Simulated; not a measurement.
# Single-point calculation of YbAl₂Si₂

System: YbAl₂Si₂ (5 atoms in the cell).
Method: DFT PBE, scalar-relativistic, plane waves, PAW, no spin polarisation.

The structure derives from a Materials Project entry. Figures and captions count atoms from 1; the log counts them from 0 in places.

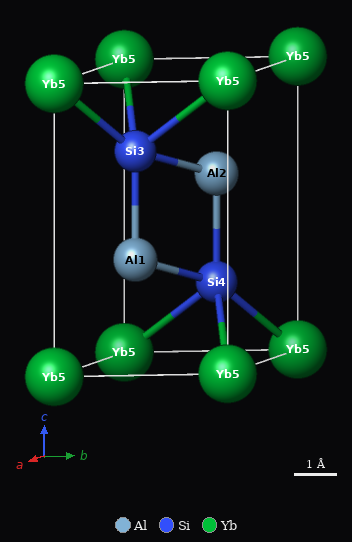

Figure 1. The input geometry (ball-and-stick view of the cell of the calculation, seen slightly off an axis; atoms are numbered from 1 in the order of the input). An atom can appear more than once, as a periodic image.

Input file
```yaml
crystal:
  lattice:
    - [4.16235662, 0.0, 0.0]
    - [-2.08117831, 3.60470657, 0.0]
    - [0.0, 0.0, 7.0751348]
  atoms:
    - { symbol: Al, position: [0.6666666667, 0.3333333333, 0.36835] }
    - { symbol: Al, position: [0.3333333333, 0.6666666667, 0.63165] }
    - { symbol: Si, position: [0.6666666667, 0.3333333333, 0.73834] }
    - { symbol: Si, position: [0.3333333333, 0.6666666667, 0.26166] }
    - { symbol: Yb, position: [0.0, 0.0, 0.0] }
basis:
  ecutwfc: 420
kpoints:
  mp_grid: { grid: [6, 6, 4] }
hamiltonian:
  xc: pbe
scf:
  occupations: { method: gaussian, width: 0.1 }
output:
  forces: true
  stress: true
  eigenvalues: true
```

Launched with:
```bash
dft run input.yaml --threads 8 --pin off --max-ram 14336MiB --backend cpu --events-out ev --progress --plain --runs-dir out
```

Output
```
Engine: dft, aarch64-unknown-linux-gnu
Pseudopotentials: kind: paw
Pseudopotential: Al, paw, valence charge 3, recommended cutoff 420 eV (normal), Al.paw
Pseudopotential: Si, paw, valence charge 4, recommended cutoff 420 eV (normal), Si.paw
Pseudopotential: Yb, paw, valence charge 24, recommended cutoff 420 eV (normal), Yb.paw
Functional definition: PBE
  parameter kappa = 0.804
  parameter beta = 0.06672455060314922
  exchange = pbe_x(kappa = kappa, mu = beta*pi^2/3)
  correlation = pbe_c(beta = beta)
Crystal: 5 atoms, lattice volume = 106.156 Å³
Basis set: ecut = 420 eV, 2045 PW (Γ), exchange–correlation on 60×60×96 points (8 copies of the dense FFT grid, shifted against one another)
Bands: 24, of which v1, the nominal top of the filled ones, is band 19 counted from 1 (18 counted from 0)
Symmetry: 12 space group operations
Space group: P-3m1 (ITA 164), of the structure as read, at distance tolerance 4.7e-5 Å
k-points: 24 of 144
Non-local potential: Al, projectors of the file, l = 0: 2, l = 1: 2, l = 2: 1
Non-local potential: Si, projectors of the file, l = 0: 2, l = 1: 2, l = 2: 2
Non-local potential: Yb, projectors of the file, l = 0: 3, l = 1: 2, l = 2: 2, l = 3: 3
PAW form: soft (Blöchl's): semilocal exchange-correlation on the pseudo side does not see the compensation charge
PAW one-centre angular grid: Al, 110 points (default); XC on 64 Gauss nodes
PAW one-centre angular grid: Si, 110 points (default); XC on 64 Gauss nodes
PAW one-centre angular grid: Yb, 590 points (default); XC on 64 Gauss nodes
Initial density: superposition of atomic densities (neutral atoms: chi_scale 0, normalization atom), corrected by the library's trained network
Initial wavefunctions: pseudopotential atomic-orbital guess
Functional: x = pbe(κ = 0.804, μ = 0.2195149727645171), c = pbe(β = 0.06672455060314922)
SCF iter   1: F=—  HF=-16143.279633 eV  |F-HF|=—  |Δ(HF+E_count)|=         —  Δρ=9.41e-3  dr2=9.86e-2  ethr=1.77e-3  ⟨swp⟩=7.5  Hψ=3244  notcnv=0
preconditioner: auto → Kerker (q_TF=auto, 2.299 Å⁻¹)  [metal: Δε(μ)=0.050 eV  Ē_g=4.670 eV  σ=0.100 eV  W_gap=0.28  n_scr=22 (ndim 8)  ℏωp=19.7 eV  f_vac=0.000  D(μ)=2.02/eV (n_scr^D=10)]
SCF iter   2: F=—  HF=-16143.273324 eV  |F-HF|=—  |Δ(HF+E_count)|=   6.31e-3  Δρ=2.65e-3  dr2=8.73e-3  ethr=2.60e-4  ⟨swp⟩=1.6  Hψ=851  notcnv=0
SCF iter   3: F=—  HF=-16143.271748 eV  |F-HF|=—  |Δ(HF+E_count)|=   1.58e-3  Δρ=7.83e-4  dr2=1.01e-3  ethr=2.30e-5  ⟨swp⟩=2.1  Hψ=907  notcnv=0
SCF iter   4: F=—  HF=-16143.271657 eV  |F-HF|=—  |Δ(HF+E_count)|=   9.05e-5  Δρ=3.38e-4  dr2=2.01e-4  ethr=2.66e-6  ⟨swp⟩=2.4  Hψ=994  notcnv=0
SCF iter   5: F=—  HF=-16143.271655 eV  |F-HF|=—  |Δ(HF+E_count)|=   2.68e-6  Δρ=9.08e-5  dr2=1.90e-5  ethr=5.28e-7  ⟨swp⟩=2.3  Hψ=887  notcnv=0
SCF iter   6: F=—  HF=-16143.271598 eV  |F-HF|=—  |Δ(HF+E_count)|=   5.66e-5  Δρ=3.38e-5  dr2=4.35e-6  ethr=5.01e-8  ⟨swp⟩=2.5  Hψ=925  notcnv=0
SCF iter   7: F=—  HF=-16143.271598 eV  |F-HF|=—  |Δ(HF+E_count)|=   7.71e-8  Δρ=9.09e-6  dr2=2.73e-7  ethr=1.15e-8  ⟨swp⟩=2.5  Hψ=923  notcnv=0
SCF iter   8: F=-16143.271598 eV  HF=-16143.271598 eV  |F-HF|=1.37e-8  |Δ(HF+E_count)|=   6.21e-8  Δρ=4.71e-6  dr2=3.14e-8  ethr=2.63e-10  ⟨swp⟩=9.9  Hψ=3461  notcnv=0
SCF 1 converged in 8 iterations: F = -16143.271598 eV  dr2 = 3.14e-8
  greatest PAW one-centre occupation: 0.996 electrons in one spin orbital (limit 2), on the Yb atom at site 4 (counted from 0), in its partial waves of l = 0
```

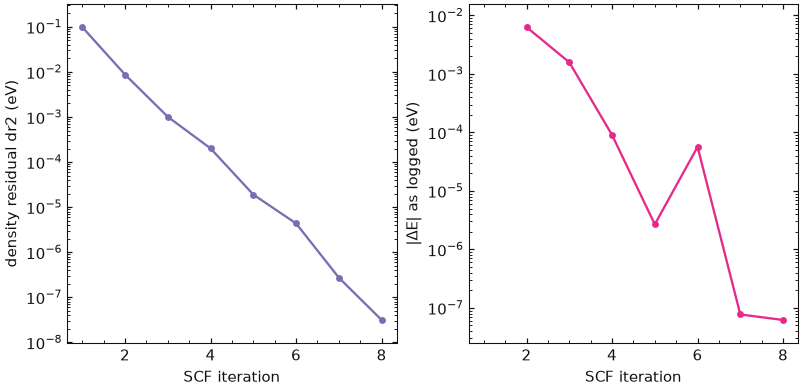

Figure 2. Convergence of the self-consistent field: density residual dr2 and size of the energy change against the SCF iteration. The residual falls at every step.

```
SCF converged after 8 iterations
Free energy (F): -16143.271598 eV
Harris-Foulkes:  -16143.271598 eV  (|F-HF|=1.37e-8)
Internal energy: -16143.257762 eV  (E = F + TS)
E sigma→0 (E₀):  -16143.264680 eV
Entropy (-TS):   -0.013836 eV (-2.767 meV/atom)
Fermi energy:    8.342620 eV
--- Per-component energies (eV) ---
  E_band       = -2.009300
  E_kinetic    = 480.288592
  E_local      = -7984.482045  (includes V_loc(G=0)·N_el)
  E_nonlocal   = 617.917560
  E_hartree    = 3565.013056
  E_xc         = -353.443397
  E_vxc        = -355.191413  (∫ρ·V_xc dr)
  E_paw        = -9311.301373  (= ΣΔE_a)
  E_vpaw       = 109.414866  (= ΣTr[D̂ρ^β])
  E_aug_tail   = 0.000012  (compensation charges beyond the density's cutoff)
  E_ewald      = -3157.250168
  E_smearing   = -0.013836  (= −TS)
  E_closure    = -0.000000  (closes the sum)
  Σ components = -16143.271598   (vs F -16143.271598, Δ=0.00e0)
--- Forces (eV/Å), atoms counted from 1 ---
  atom   1  Al     0.00000000     0.00000000    -0.05279372
  atom   2  Al     0.00000000    -0.00000000     0.05279372
  atom   3  Si     0.00000000     0.00000000     0.03926038
  atom   4  Si     0.00000000    -0.00000000    -0.03926038
  atom   5  Yb     0.00000000    -0.00000000     0.00000000
  max |Σ_I F_I| component: 1.85e-17 eV/Å
--- Stress (GPa, compression-positive) ---
       -1.241540      -0.000000      -0.000000
        0.000000      -1.241540       0.000000
       -0.000000       0.000000      -4.455760
  P = ⅓ Tr σ = -2.3129 GPa (-23.129 kbar)
--- Band table (eV; the first three rows and the last of 24) ---
  k-point 0: bands = ["-43.0226", "-15.4105", "-15.3327", "-15.3327", "-2.2287", "-0.0246", "2.8917", "6.8416", "6.8416", "7.8102", "7.8102", "7.8127", "8.0054", "8.0594", "8.0594", "8.1291", "8.4124", "8.7799", "8.7799", "9.4204", "9.4886", "10.2261", "10.2261", "10.9675"]
  k-point 1: bands = ["-43.0226", "-15.4105", "-15.3327", "-15.3327", "-2.1048", "-0.4121", "3.6036", "6.9520", "6.9520", "7.0420", "7.7675", "7.7675", "7.9823", "8.0624", "8.0624", "8.1245", "8.1291", "8.4095", "8.4095", "8.8068", "10.1596", "10.1596", "10.4132", "11.1343"]
  k-point 2: bands = ["-43.0226", "-15.4106", "-15.3327", "-15.3327", "-1.9328", "-0.7879", "4.7888", "5.6302", "7.1248", "7.1248", "7.6422", "7.6422", "7.9952", "8.0637", "8.0637", "8.0936", "8.1291", "8.1588", "8.1588", "8.7748", "9.9766", "9.9766", "10.5002", "12.0222"]
  k-point 23: bands = ["-43.0203", "-15.3961", "-15.3961", "-15.3906", "0.3568", "0.3568", "2.9832", "2.9832", "4.2123", "4.9663", "6.4809", "6.4809", "8.0461", "8.0461", "8.0699", "8.0770", "8.1004", "8.1004", "8.1214", "9.5526", "9.5526", "11.3786", "11.9212", "13.0125"]
```

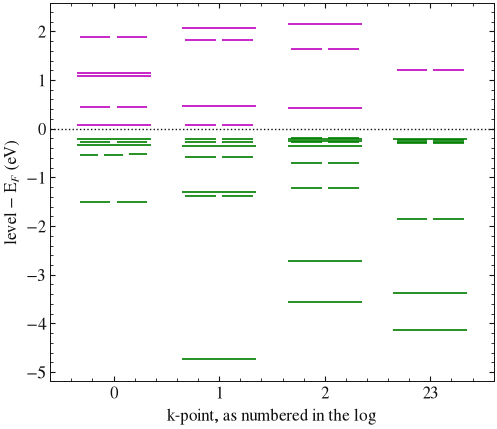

Figure 3. Kohn–Sham levels near the Fermi level (dotted) at the few k-points that the log prints; levels within 0.02 eV of each other stand side by side. The system is metallic on the full mesh.

Summary

| quantity | value |
| --- | --- |
| outcome | converged |
| space group (tolerance 0.01 Å) | P-3m1 (164) |
| electrons treated | 38 |
| free energy | −16143.2716 eV |
| Fermi energy | 8.343 eV |
| gap on the k-point mesh | none (metallic) |
| pressure | −2.31 GPa |
| largest force (length of the vector) | 0.053 eV/Å |
| hardware | 8 threads of Arm Neoverse V1, 24 GiB of memory available, shared host |
| wall time | 0.76 s (CPU time 4.5 s) |
| peak memory | 0.51 GiB |
